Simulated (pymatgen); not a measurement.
# Powder pattern of ZrP₂

ZrP₂ is orthorhombic, space group Pnma (No. 62). The neutron powder pattern was calculated from the crystal structure from 2° to 40° for neutrons of 1.1545 Å (kinematic theory, the nuclei alone scatter, B factors of 0.8 to 1.1 Å²). Lines under 0.5 % of the strongest are left out.

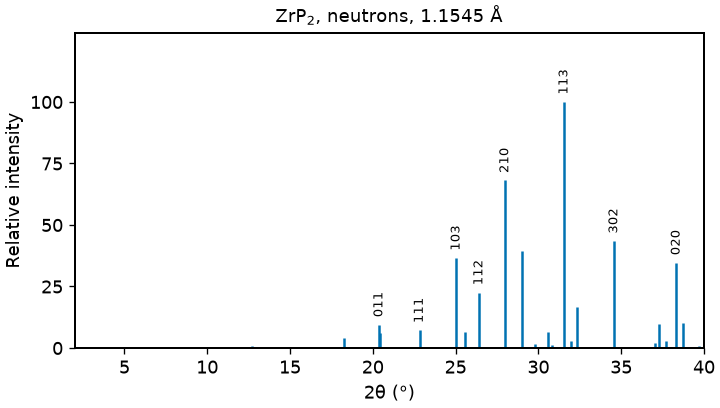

**What d belongs to the highest line, at 2θ = 31.55°?** d = λ / (2 sin θ) = 1.1545 / (2 × sin 15.775°) = 2.123 Å; the planes are (113).

**Where would the line at 25.04° stand with neutrons of 1.8 Å?** The spacing stays at 2.663 Å, so sin θ = 1.8 / (2 × 2.663) = 0.3380 and 2θ = 39.5°.

Cost of the run (pymatgen, neutron powder pattern, ZrP2): 1.2 s of wall time on 1 thread of Arm Neoverse V2, shared host.
